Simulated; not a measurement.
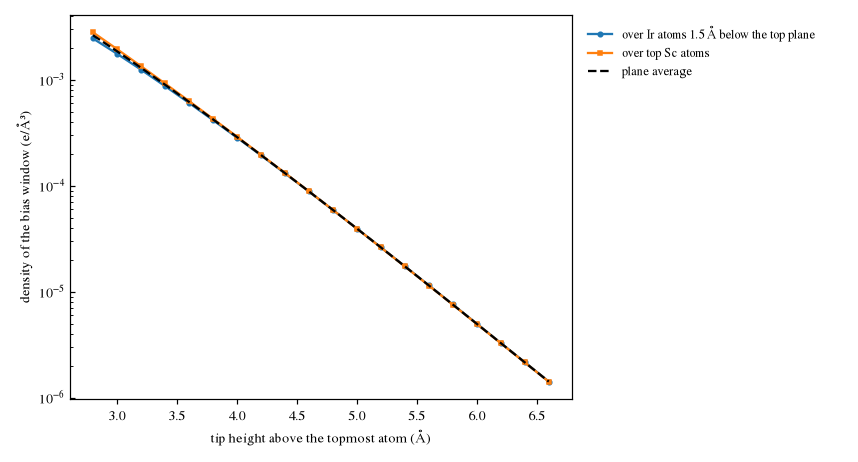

Approach curves over ScIr(100) (Pm-3m bulk, 9 atomic planes (those closer than 0.6 Å count as one), 13 Å, Sc-terminated, slab composition Sc5Ir4) at a sample bias of +0.50 V.

The STM signal is simulated in the Tersoff–Hamann approximation. Bias windows are sharp sums over the levels of the k mesh.

Theory: DFT PBE, scalar-relativistic, plane waves, PAW. Cutoff 420 eV, 16 × 16 k-points, Gaussian smearing 0.1 eV, dipole correction. The slab is a cut without reconstruction beyond its cell, at the source's lattice constants, with its lower half held fixed and the rest relaxed. No spin polarisation. Spin–orbit coupling is left out; with Ir it can shift levels and gaps. The run warns that the functional's potential is rough in the thin density of the vacuum, where the tip is; weak contrasts and barriers may feel it. On this mesh the free atoms still feel up to 0.13 eV/Å.

```yaml
crystal:
  lattice:
    - [3.20600, 0.00000, 0.00000]
    - [0.00000, 3.20600, 0.00000]
    - [0.00000, 0.00000, 29.82400]
  atoms:
    - { symbol: Sc, position: [0.50000, 0.50000, 0.28501] }
    - { symbol: Ir, position: [0.00000, 0.00000, 0.33875] }
    - { symbol: Sc, position: [0.50000, 0.50000, 0.39250] }
    - { symbol: Ir, position: [0.00000, 0.00000, 0.44625] }
    - { symbol: Sc, position: [0.50000, 0.50000, 0.50200] }
    - { symbol: Ir, position: [0.00000, 0.00000, 0.55761] }
    - { symbol: Sc, position: [0.50000, 0.50000, 0.61233] }
    - { symbol: Ir, position: [0.00000, 0.00000, 0.67079] }
    - { symbol: Sc, position: [0.50000, 0.50000, 0.72003] }
```

Question: Estimate the decay constant and the apparent barrier, and compare with the vacuum level, which the run puts 3.73 eV above zero bias.

Answer: Near 4 Å the plane average falls as exp(−1.94 z/Å), a factor of 6.9 per ångström, which gives an apparent barrier of 3.6 eV (0.952 eV Å² times the slope squared). The upper edge of the window lies 3.23 eV under the vacuum level. The curve is still bending at 4 Å, since the potential hasn't yet risen to the vacuum level: further out the slope reaches 2.09 per Å, an apparent barrier of 4.2 eV. That far value is above 3.23 eV. At 4 Å the 0.25 eV of states nearest the upper edge carry 35 % of the density. The value exceeds even the 3.73 eV between the vacuum level and the deepest states of the window, so their depth alone doesn't explain it. States away from the zone centre decay faster, since their momentum along the surface adds to the barrier, and that may account for the rest.

Of two timed runs behind this (inputs of 9 atoms), the shorter took 4.7 min of wall time and the longer 8.8 min, on one thread of Arm Neoverse N1. Among them: PBE relaxation, 4.7 min. Launch command: `dft run input.yaml --threads 1 --pin off --max-ram 2211MiB --backend cpu --events-out ev --progress --plain --runs-dir out`. The hosts were shared, so the times are rough. The program was a development build.
